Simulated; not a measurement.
# AlN: from ε₂ to the dielectric constant ε∞

AlN (space group F4̄3m, No. 216); a = 4.368 Å. The run used LDA, for independent particles, on a mesh of 14 × 14 × 14 k-points with the bands interpolated in between, with Gaussian lines of 0.17 eV full width.

By the Kramers–Kronig relation, ε₂ at all energies fixes ε₁ at zero, which with the ions held still is ε∞.

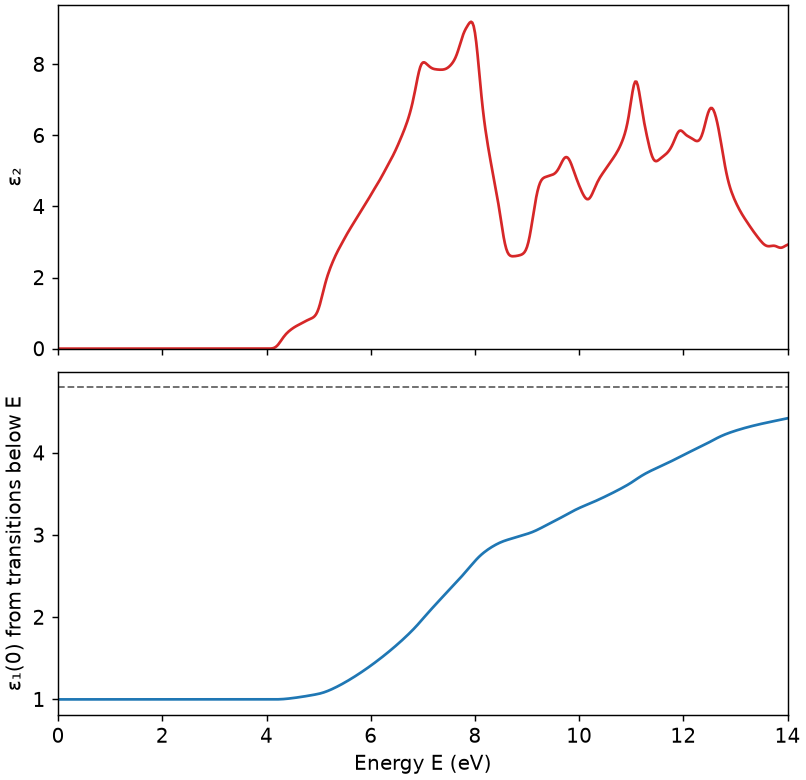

The lower curve adds up the transitions by ε₁(0) = 1 + (2/π) ∫ ε₂(E)/E dE, from zero to the energy on the axis. The dashed line marks where the run's own curve of ε₁ starts, 4.80. Half of what exceeds 1 is reached at 8.4 eV; transitions above 10 eV add 1.47. The integral ends at 4.42; the missing 0.38 belongs to transitions beyond the plot. Weighted with E instead of 1/E, the same integral counts electrons: up to 14 eV it comes to 4.2 electrons for each AlN.

Without local fields ε∞ as a rule comes out larger than with them. The attraction between electron and hole is left out; it would move strength to lower energies. Since LDA tends to underestimate gaps, a measured ε∞ is probably lower. AlN normally takes another structure (P6₃mc).

Values given without a source come from calculations.

The run (SCF, optical response and bands, LDA, AlN, 2 atoms, k-mesh 9×9×9, cutoff 420 eV, dense mesh 14×14×14) took 3.4 s on 4 threads of Intel Xeon at 2.70GHz, shared host.
